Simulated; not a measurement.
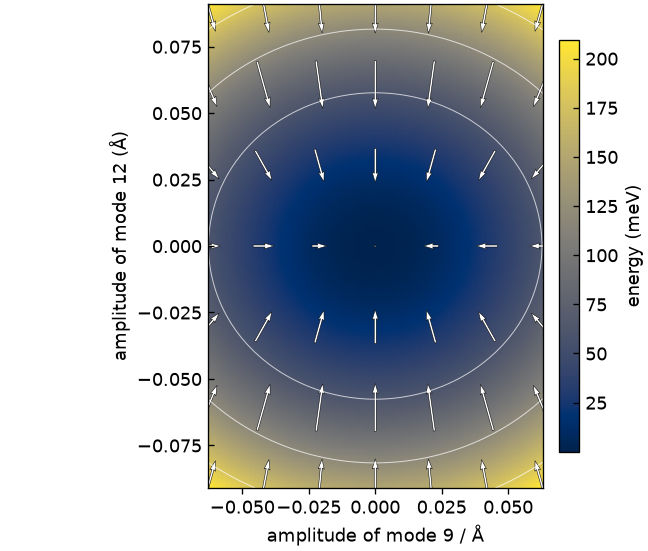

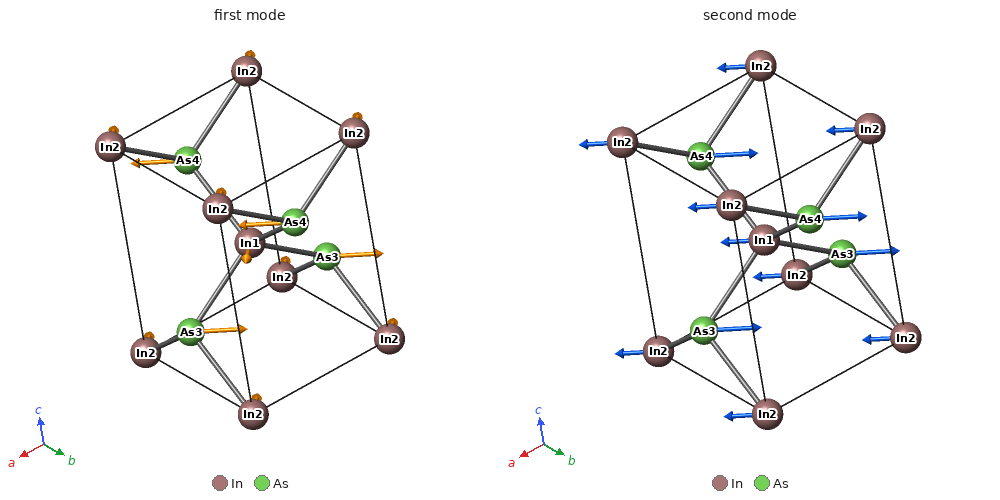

Energy landscape of InAs (F-43m, No. 216; 4 atoms in the cell). The energy is mapped over two normal modes frozen in (zone-centre modes of the 4-atom cell of this scan, which folds in the wave vector (0, 1/2, 1/2) of the primitive cell). The first coordinate is: amplitude of mode 9 (198 cm⁻¹), largest displacement; the second: amplitude of mode 12 (199 cm⁻¹), largest displacement. Nothing is relaxed (the cell and all other modes fixed). The grid has 7 × 7 points; 16 points were computed and 33 follow by symmetry. Points are written as (first, second). Energies: meV per cell, counted from the lowest grid point. The calculation used DFT PBE, scalar-relativistic, plane waves, PAW. Settings: cutoff 420 eV, k-mesh 10×10×8 in the order of the run's cell vectors, gaussian smearing 0.15 eV, no spin polarisation.

The picture shows a smooth colour map with a few white contour lines, arrows along the force (downhill), their lengths compressed. Between grid points the surface is interpolated. The second picture is the structure at the lowest point

Summarise what can be read from the map.

Answer. The lowest grid point is at (0.000 Å, 0.000 Å). It is the only kind of minimum in the scanned range. The highest grid point, (−0.063 Å, −0.091 Å), lies 209 meV above the lowest.

The values on the grid:

| second ↓, first → | −0.063 | −0.042 | −0.021 | 0.000 | 0.021 | 0.042 | 0.063 |
| --- | --- | --- | --- | --- | --- | --- | --- |
| 0.091 | 209 | 176 | 156 | 149 | 156 | 176 | 209 |
| 0.061 | 127 | 93 | 73 | 67 | 73 | 93 | 127 |
| 0.030 | 77 | 43 | 23 | 17 | 23 | 43 | 77 |
| 0.000 | 61 | 27 | 7 | 0 | 7 | 27 | 61 |
| −0.030 | 77 | 43 | 23 | 17 | 23 | 43 | 77 |
| −0.061 | 127 | 93 | 73 | 67 | 73 | 93 | 127 |
| −0.091 | 209 | 176 | 156 | 149 | 156 | 176 | 209 |

Each point was launched as `dft run input.yaml --threads 2 --pin off --max-ram 4096MiB --backend cpu --events-out ev --progress --plain --runs-dir out`. Time for the 16 points that were run: 20 min on 2 threads of Arm Neoverse N1, on a shared host.

PAW datasets: the set soft_1.
